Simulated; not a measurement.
# Ba_K in K4BeP2 (R-3m), charge 0, part 2 of 2

One charge state (0) of a substitutional impurity in K4BeP2 (R-3m), run in a cell of 28 host atoms with 1 K taken out and 1 Ba put in.

Plane-wave PAW DFT, PBEsol; relaxation and single points of a defect supercell.

So far: The starting structure; Relaxing the atoms, PBEsol.

### 2. Relaxing the atoms, PBEsol (continued)

Level of this step: plane-wave PAW DFT, PBEsol; relaxation of all atoms of a defect supercell; PAW set soft_1.

The steps of the relaxation:

| step | energy less that of the first step (eV) | largest force component (eV/Å) |
| --- | --- | --- |
| 1 | 0.0000 | 0.9012 |
| 2 | -0.2331 | 0.4150 |
| 3 | -0.3091 | 0.0951 |
| 4 | -0.3204 | 0.0473 |
| 5 | -0.3240 | 0.0189 |
| 6 | -0.3256 | 0.0183 |

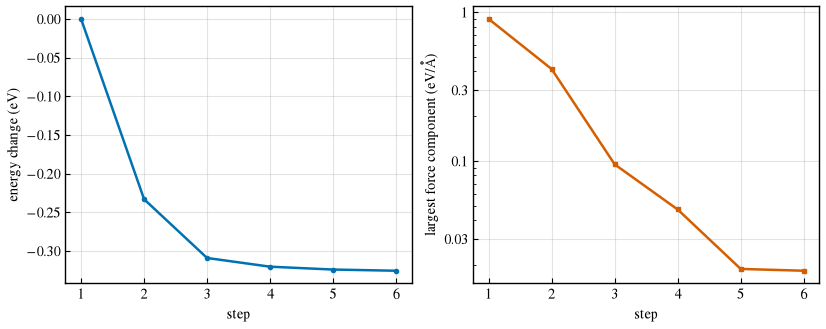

Energy and largest force along the relaxation.

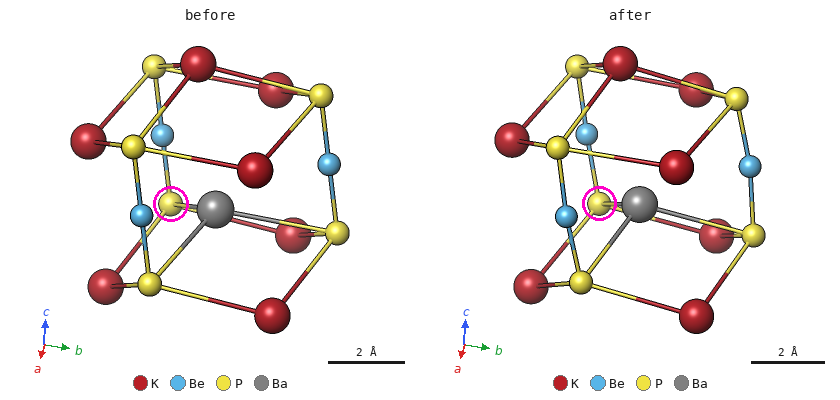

Before and after: the atoms that start within 5 Å of the centre. P13, which moves most, is ringed if it is among them.

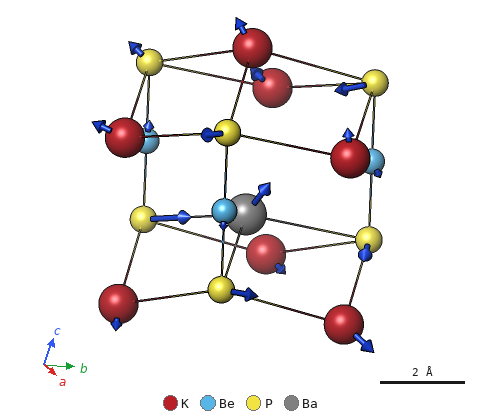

Displacements in the relaxation from the typed sites near the centre, exaggerated, the mean shift taken out; the longest in the cell stands for 0.33 Å.

The atoms that moved most (Å, from the sites as typed, ahead of the random displacement, the mean shift of all atoms taken out):

| atom | dx | dy | dz | length |
| --- | --- | --- | --- | --- |
| P13 | -0.272 | 0.158 | 0.089 | 0.327 |
| K16 | 0.061 | -0.036 | 0.241 | 0.251 |
| P7 | 0.151 | -0.147 | -0.076 | 0.224 |
| P28 | 0.201 | -0.058 | -0.078 | 0.224 |
| Ba8 | -0.104 | 0.059 | 0.165 | 0.204 |
| P6 | -0.009 | 0.175 | -0.045 | 0.181 |
| P20 | -0.145 | 0.085 | -0.065 | 0.180 |
| P27 | -0.154 | -0.080 | -0.043 | 0.179 |

The relaxed structure:

```xyz
28
Lattice="-5.5088 9.5416 0.0000 -11.0177 0.0000 0.0000 -2.7544 1.5903 8.3315" Properties=species:S:1:pos:R:3 pbc="T T T"
K    -5.5710    3.2295    7.2002
K    -5.3825    3.1373    1.1291
K    -2.6864    1.6219    3.0903
K    -8.2713    4.8284    5.1524
Be   -0.0283   -0.0135   -0.0521
P    -2.7660    1.7619    6.2975
P    -8.1154    4.6209    1.9112
Ba  -11.1241    3.2365    7.4007
K   -11.0073    3.1688    1.1844
K    -8.2008    1.5494    3.2051
K   -13.9117    4.8454    5.1358
Be   -5.5204    0.0031    0.0746
P    -8.5379    1.7448    6.4316
P   -13.6622    4.7019    1.9161
K    -8.3096    7.9748    7.2470
K    -8.2046    7.9120    1.3348
K    -5.4333    6.3132    3.0383
K   -10.9974    9.5246    5.2751
Be   -2.7655    4.7727   -0.0715
P    -5.6569    6.4424    6.2777
P   -10.9215    9.4806    2.0493
K   -13.8504    7.9732    7.1992
K   -13.6767    7.8563    1.1284
K   -11.0166    6.2781    3.0911
K   -16.5844    9.5136    5.1515
Be   -8.2693    4.7959   -0.0498
P   -11.1748    6.2778    6.2995
P   -16.3279    9.4806    1.9095
```

The largest force component ends at 0.0183 eV/Å, within the tolerance of 0.02 eV/Å. The energy fell by 0.33 eV, counted from the randomly displaced start.

Neighbours of Ba8 at the end:

| atom | distance (Å) |
| --- | --- |
| P13 | 3.139 |
| P27 | 3.235 |
| P6 | 3.235 |
| Be5 | 3.269 |
| Be26 | 3.272 |
| Be12 | 3.439 |
| K9 | 3.708 |
| K23 | 3.922 |
| K2 | 3.923 |
| K11 | 3.936 |
| K25 | 3.965 |
| K4 | 3.966 |

### 3. Levels and charges at this geometry

The relaxed structure is kept and the sampling changed to a 2×2×2 shifted mesh. This run also reports how far each state near the gap is spread, and the spin density at the nuclei.

The sampling is now a 2×2×2 shifted mesh.

Input file q0_M1.point/input.yaml:

```yaml
crystal:
  checkpoint: "../q0_M1.relax.run"
  host: checkpoint
basis:
  ecutwfc: 420
  xc_grid: 2
hamiltonian:
  xc: pbesol
  pseudopotentials: { kind: paw, paw: { folder: soft_1 }, xc_functional: pbe }
kpoints:
  mp_grid: { grid: [2, 2, 2], shift: [0.5, 0.5, 0.5] }
magnetization:
  spin_polarized: true
  initial_magnetization: 1
  spin_locking: { lock_magnetization: hard }
scf:
  occupations: { method: fermi_dirac, width: 0.01 }
  max_iter: 80
output:
  forces: true
  eigenvalues: true
  charged_corrections:
    epsilon: [4.12, 4.12, 5.0]
    static_epsilon: [7.22, 7.22, 11.02]
    defect_position: [0.188568, 0.688568, 0.868595]
  eigenstates: { localisation: true }
  populations: true
  efg: {}
  band_densities: [{ bands: [v1, v1] }, { bands: [c1, c1] }]
  write_density: true
  write_potential: true
  volumetric_format: npy
checkpoint:
  read: "../q0_M1.relax.run"
  write: "../q0_M1.point.run"
  compress: false
  write_wavefunctions: false
  write_every: 100000
```

On the command line:

```console
$ dft run input.yaml --threads 4 --pin off --max-ram 15073MiB --backend cpu --events-out ev --progress --plain --runs-dir out
```

Numbers of over 12 decimals in the logs are rounded to 6 here.

Log:

```text
[...]
crystal.checkpoint: the structure is that of <dir>, a `relax` run, at its step 6: its result, under pbesol at a charge of 0 e; 28 atoms read, 0 with a starting moment; crystal.structure_sha256 for this input is
Ba: output.efg is read without spin–orbit coupling, which moves field gradients at and beside such atoms by some per cent and up to a factor of two; PAW files take it under magnetization.noncollinear and magnetization.spin_orbit
[...]
Crystal: 28 atoms, lattice volume = 875.856 Å³
Basis set: ecut = 420 eV, 17129 PW (Γ), exchange–correlation on 150×150×120 points (8 copies of the dense FFT grid, shifted against one another)
Bands: 125, of which v1, the nominal top of the filled ones, is band 97 counted from 1 (96 counted from 0)
Symmetry: 1 space group operations
[...]
k-points: 4 of 8 (time reversal used)
[...]
Stability of the state it starts from, as read at its close in the collinear treatment: not read negative (Ritz values of 1 − χ₀K, real part plus size of imaginary part, from 0.96 to 1.3, by its mixing steps under no symmetry); [...]
Starting moments: Σ|m| = 1 μB on 28 of 28 sites; this step starts from the density that it was given
[...]
iter 1 solved again at ethr=9.98e-5 eV; its pass at ethr=3.10e-3 eV (dr2=1.93e-1 eV) is discarded
[...]
SCF iter  10: F=-34895.062459 eV  HF=-34895.062459 eV  |F-HF|=2.73e-9  |Δ(HF+E_count)|=   3.00e-8  Δρ=3.95e-7 (↑3.80e-7 ↓3.95e-7)  dr2=1.72e-8  dr2_m=8.88e-11  M=1.000 μB ∫|m|=1.090 μB  ethr=5.18e-11  ⟨swp⟩=20.2  Hψ=7873  notcnv=0
SCF 1 converged in 10 iterations: F = -34895.062459 eV  dr2 = 1.72e-8
[...]
SCF converged after 10 iterations
[...]
Magnetization: 1.0000 μB (97.0000 up, 96.0000 down)
Absolute magnetization: 1.0919 μB (∫|ρ↑−ρ↓|, with the PAW one-centre terms)
[...]
Per-site moments (μB) at R_I (Å): [(0.00726375, 1.357919), (0.00431936, 1.322679), (0.00739349, 1.324621), [... 25 left out ...]
Free energy (F): -34895.062459 eV
[...]
Internal energy: -34895.059425 eV  (E = F + TS)
E sigma→0 (E₀):  -34895.060942 eV
Entropy (-TS):   -0.003034 eV (-0.108 meV/atom)
Fermi energy:    5.343819 (↑ 5.446715, ↓ 4.421114) eV
[...]
--- Forces (eV/Å), atoms counted from 1 ---
  atom   1  K     -0.00451260    -0.04646042    -0.00604072
  atom   2  K     -0.02925126    -0.01889215    -0.01236159
  [... 1 atom left out ...]
  atom   4  K     -0.09966048    -0.04226577    -0.05508900
  atom   5  Be    -0.08097780    -0.06257457    -0.03979482
  atom   6  P      0.02050290    -0.10877128     0.02961368
  [... 1 atom left out ...]
  atom   8  Ba    -0.00829089     0.00933452    -0.07736211
  atom   9  K      0.04864773    -0.02599571     0.05469786
  [... 2 atoms left out ...]
  atom  12  Be     0.06576289    -0.04228929    -0.03279259
  atom  13  P      0.17885218    -0.10367062     0.05488470
  [... 11 atoms left out ...]
  atom  25  K     -0.01257496     0.10697133    -0.05541474
  atom  26  Be     0.01350859     0.09442271    -0.04703285
  atom  27  P      0.10130966     0.03793359     0.02859127
  [... 1 atom left out ...]
  max |Σ_I F_I| component: 2.17e-5 eV/Å
--- PAW observables at the nuclei: V_zz in 10²¹ V/m², potentials from the cell's mean, atoms counted from 1 ---
  [... 6 lines on atoms farther from the defect left out ...]
  atom   4  K  V_zz =    +1.031870   η = 0.7508   by run symmetry: allowed
            electrostatic potential = -2062.432361 V   contact ρ = 34986.562666 e/Å³   contact ρ_s (e/Å³): all electrons +0.270403, valence +0.269117
  atom   5  Be V_zz =    -1.216553   η = 0.0612   by run symmetry: allowed
[...]
atom   6  P  V_zz =    -2.291924   η = 0.4158   by run symmetry: allowed
[...]
atom   8  Ba V_zz =    +9.734160   η = 0.1111   by run symmetry: allowed
[...]
atom   9  K  V_zz =    +2.908150   η = 0.3402   by run symmetry: allowed
[...]
atom  12  Be V_zz =    -1.240998   η = 0.0505   by run symmetry: allowed
[...]
atom  13  P  V_zz =    -1.919583   η = 0.7798   by run symmetry: allowed
[...]
atom  25  K  V_zz =    +1.030334   η = 0.7558   by run symmetry: allowed
[...]
atom  26  Be V_zz =    -1.216871   η = 0.0610   by run symmetry: allowed
[...]
atom  27  P  V_zz =    -2.294749   η = 0.4119   by run symmetry: allowed
[...]
--- Band table (eV; the first three rows and the last of 8) ---
[...]
[... further k-points left out ...]
--- Löwdin populations: 28 sites ---
  site symbol       q [e]    m [muB]
     0      K      8.3908     0.0170
     1      K      8.3951     0.0112
  [... 1 atom left out ...]
     3      K      8.3801     0.0313
     4     Be      0.7322     0.0054
     5      P      6.5512    -0.0022
  [... 1 atom left out ...]
     7     Ba      8.4170     0.0610
     8      K      8.3967     0.0248
  [... 2 atoms left out ...]
    11     Be      0.7340     0.0055
    12      P      6.5620     0.0082
  [... 11 atoms left out ...]
    24      K      8.3802     0.0316
    25     Be      0.7321     0.0054
    26      P      6.5510    -0.0022
  [... 1 atom left out ...]
  spilling = 0.017585 (of n_electrons = 193.000000)
--- Band densities, each state counted as filled ---
  window                                       electrons  max residual (eV)  cut levels
  bands: [v1, v1]                    1.000000 + 1.000000             4.8e-4           0
  bands: [c1, c1]                    1.000000 + 1.000000             2.6e-4           0
```

Elapsed: 53 s, on 4 threads of Arm Neoverse V2, shared host; peak memory 2.5 GiB; 3.4 min of CPU time.

Reading the cycles: dr2 is the Hartree energy of the density residual (eV), the measure of convergence; HF is the Harris–Foulkes estimate of the energy, which meets the free energy F at convergence.

Under PBEsol at a 2×2×2 shifted mesh the largest force component on this structure is 0.18 eV/Å, so it isn't at rest in these settings.

States next to the filling edge at the first k-point, on the run's own zero (eigenstates.tsv). The participation number counts the atoms that a state is spread over, of 28; bands count from 0.

| spin | band | energy (eV) | occupation | participation | largest share on | share |
| --- | --- | --- | --- | --- | --- | --- |
| down | 90 | 3.124 | 1.00 | 14.1 | P7 | 0.11 |
| down | 91 | 3.385 | 1.00 | 8.8 | P6 | 0.16 |
| down | 92 | 3.416 | 1.00 | 9.3 | P21 | 0.20 |
| down | 93 | 3.542 | 1.00 | 11.4 | P28 | 0.15 |
| down | 94 | 3.548 | 1.00 | 9.4 | P14 | 0.21 |
| down | 95 | 3.550 | 1.00 | 7.0 | P14 | 0.26 |
| down | 96 | 5.263 | 0.00 | 26.3 | K16 | 0.06 |
| down | 97 | 5.771 | 0.00 | 19.6 | Ba8 | 0.12 |
| down | 98 | 5.786 | 0.00 | 22.9 | K22 | 0.06 |
| down | 99 | 5.910 | 0.00 | 23.1 | Ba8 | 0.09 |
| down | 100 | 6.173 | 0.00 | 14.1 | Ba8 | 0.18 |
| up | 91 | 3.370 | 1.00 | 8.8 | P28 | 0.16 |
| up | 92 | 3.402 | 1.00 | 9.2 | P21 | 0.20 |
| up | 93 | 3.537 | 1.00 | 11.1 | P28 | 0.16 |
| up | 94 | 3.541 | 1.00 | 7.0 | P14 | 0.25 |
| up | 95 | 3.543 | 1.00 | 9.2 | P14 | 0.20 |
| up | 96 | 5.080 | 1.00 | 24.8 | Ba8 | 0.08 |
| up | 97 | 5.461 | 0.19 | 19.8 | Ba8 | 0.13 |
| up | 98 | 5.658 | 0.00 | 22.4 | K10 | 0.06 |
| up | 99 | 5.774 | 0.00 | 22.2 | Ba8 | 0.09 |
| up | 100 | 6.038 | 0.00 | 16.4 | Ba8 | 0.16 |
| up | 101 | 6.207 | 0.00 | 17.1 | Ba8 | 0.15 |

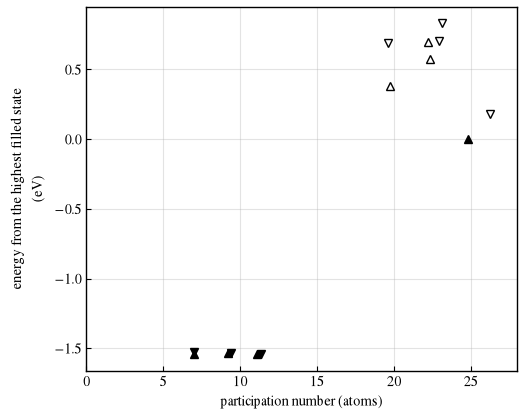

States next to the filling edge at the first k-point: energy against spread. Filled marks are occupied, open marks empty; triangles up and down are the spins.

Löwdin populations of the atoms near the centre, and their excess over far atoms of the same element, which can also hold differences between inequivalent host sites (the log counts sites from 0):

| atom | distance from the centre (Å) | electrons | excess |
| --- | --- | --- | --- |
| Ba8 | 0.20 | 8.417 | - |
| P13 | 2.98 | 6.562 | 0.004 |
| P27 | 3.24 | 6.551 | -0.007 |
| P6 | 3.25 | 6.551 | -0.007 |
| Be26 | 3.37 | 0.732 | 0.005 |
| Be5 | 3.38 | 0.732 | 0.005 |
| Be12 | 3.38 | 0.734 | 0.007 |
| K4 | 3.82 | 8.380 | -0.009 |

The largest moments in the atoms' spheres: Ba8 0.04, K10 0.01, K16 0.01, Be5 0.01, Be26 0.01, K25 0.01 μB.

Contact couplings A = (2/3) μ0 ge μB gN μN ρs / (2S h), for each element's most abundant magnetic isotope:

| atom | isotope | distance from the centre (Å) | contact spin density (e/Å³) | A (MHz) |
| --- | --- | --- | --- | --- |
| Ba8 | 137Ba | 0.20 | 2.48 | 183.5 |
| P21 | 31P | 4.55 | 0.516 | 138.4 |
| P13 | 31P | 2.98 | 0.515 | 138.1 |
| P28 | 31P | 4.28 | 0.467 | 125.4 |
| P7 | 31P | 4.27 | 0.466 | 125.1 |
| P6 | 31P | 3.25 | 0.340 | 91.2 |
| P27 | 31P | 3.24 | 0.339 | 91.1 |
| P20 | 31P | 6.35 | 0.238 | 64.0 |
| P14 | 31P | 6.13 | 0.223 | 59.9 |
| K10 | 39K | 4.30 | 0.711 | 22.0 |

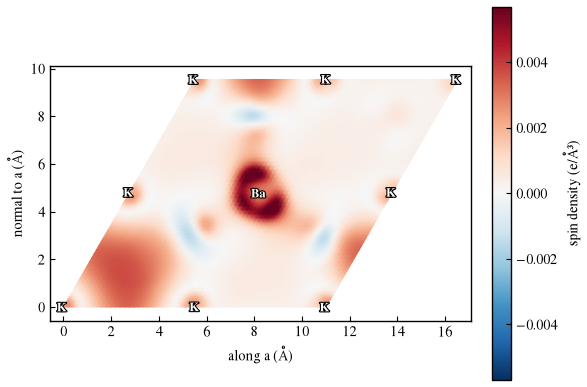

Spin density in the ab plane at fractional z = 0.869, through the centre, with atoms of K and Ba within 0.45 Å of it.

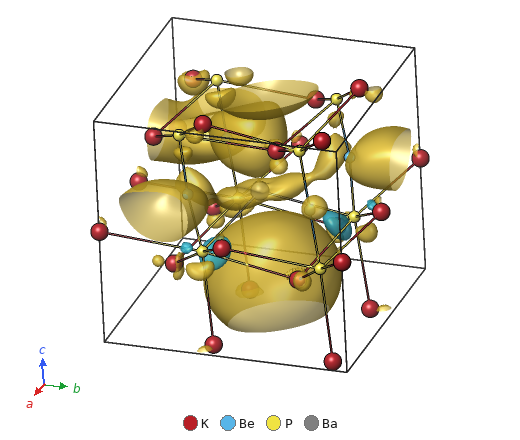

Surfaces of spin density = ±0.0027 e/Å³, which hold about 50 % of the integral of its size. The two colours are the two signs. Bonds to atoms that aren't drawn are left out.

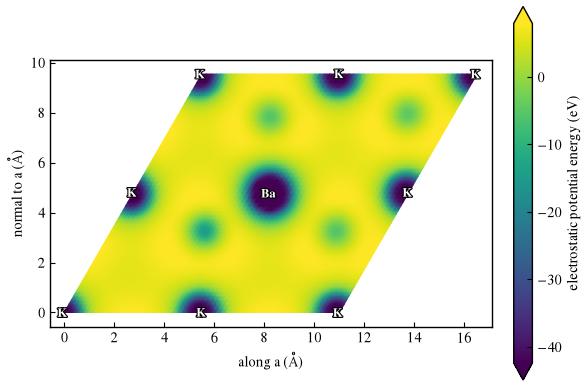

Electrostatic potential energy in the ab plane at fractional z = 0.869, through the centre, with atoms of K and Ba within 0.45 Å of it. With pseudopotentials it is smooth inside the atoms' cores, unlike the true potential.

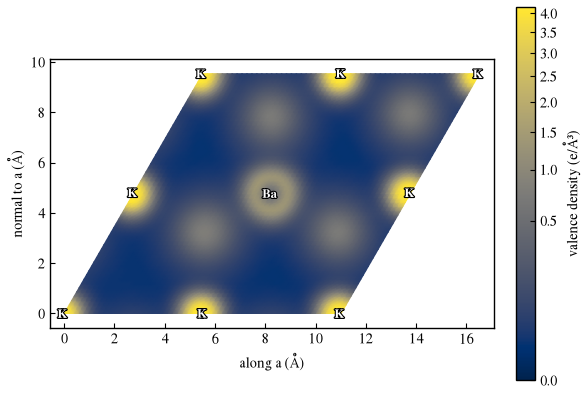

Valence density in the ab plane at fractional z = 0.869, through the centre, with atoms of K and Ba within 0.45 Å of it. It is the smooth field of the valence electrons, not physical close to the nuclei. The colour scale is stretched toward low values.

### 4. A series in cutoff

Input file q0_M1.s0/input.yaml:

```yaml
crystal:
  checkpoint: "../q0_M1.relax.run"
  host: checkpoint
basis:
  ecutwfc: 200
  xc_grid: 2
hamiltonian:
  xc: pbesol
  pseudopotentials: { kind: paw, paw: { folder: soft_1 }, xc_functional: pbe }
kpoints:
  mp_grid: { grid: [2, 2, 2], shift: [0.5, 0.5, 0.5] }
magnetization:
  spin_polarized: true
  initial_magnetization: 1
  spin_locking: { lock_magnetization: hard }
scf:
  occupations: { method: fermi_dirac, width: 0.01 }
  max_iter: 80
output:
  forces: true
  eigenvalues: true
  charged_corrections:
    epsilon: [4.12, 4.12, 5.0]
    static_epsilon: [7.22, 7.22, 11.02]
    defect_position: [0.188568, 0.688568, 0.868595]
checkpoint:
  write: "../q0_M1.s0.run"
  compress: false
  write_wavefunctions: false
  write_every: 100000
```

Single points on the same structure, on Arm Neoverse V2, shared host:

| setting | threads | energy less the last (eV) | largest force (eV/Å) | SCF cycles | time | peak memory (GiB) |
| --- | --- | --- | --- | --- | --- | --- |
| 200 | 4 | 18.5959 | 0.202 | 13 | 17 s | 1.0 |
| 300 | 4 | 0.4364 | 0.179 | 13 | 30 s | 1.6 |
| 380 | 4 | 0.0131 | 0.179 | 13 | 42 s | 2.2 |
| 460 | 4 | 0.0037 | 0.179 | 13 | 56 s | 2.8 |
| 600 | 4 | 0.0007 | 0.178 | 13 | 84 s | 4.0 |
| 800 | 4 | 0.0000 | 0.178 | 13 | 2.1 min | 6.0 |

### 5. Summary of results

```
charge                                                                 : 0
total moment                                                           : 1.00 μB, locked in the input
energy gained in the first finished relaxation of this state as set up : 0.33 eV, from the randomly displaced start
largest displacement from the ideal sites                              : 0.33 Å
neighbours of Ba8                                                      : P 3.14, P 3.23, P 3.24, Be 3.27, Be 3.27, Be 3.44 Å
move of Ba8 off its site                                               : 0.20 Å
states at the filling edge                                             : filled in part
```

In words: At charge 0 the cell relaxes by 0.33 eV from its start (a figure that depends in part on that start) in its first finished relaxation; after the last one (PBEsol) atoms stand up to 0.33 Å from the ideal sites. The energy fell by 0.326 eV from the randomly displaced start; against the sites as typed, P13 ends farthest off, by 0.33 Å, once the mean shift is taken out. Atoms in the farther half of the cell moved by 0.10 Å (median): the host may distort by itself, the coarse k-points may move its atoms, or the cell is too small for the defect's strain, so these moves and energies may not be those of an isolated defect. Under PBEsol at a 2×2×2 shifted mesh, some levels at the filling edge are filled in part, under a smearing of 0.01 eV. Under PBEsol the spin or a carrier reads as spread out; as far as it is, those hyperfine couplings shrink as the cell grows and aren't those of a centre alone. What this leaves open: the images are only 8.9 Å apart; PBEsol makes the gap too small and tends to spread out bound carriers; spin–orbit coupling, which can matter with heavy atoms, is left out; force components of up to 0.18 eV/Å remain in a run at the final settings.

[Logs are printed without paths, hosts, clocks, repeated set-up lines and the standing remarks that a program may print on its own settings, such as how far it seeks lower states.]

[Hosts, paths, dates, database ids (printed as entryN), source tags and the programs' standing remarks are cut or masked in the printed files.]

[A defect's name tells the site on which it was built; relaxed atoms can leave that site.]

[For some hosts the program warned that the k-mesh of the response run may be too coarse for force constants and the static dielectric constant; such warnings are not shown here.]
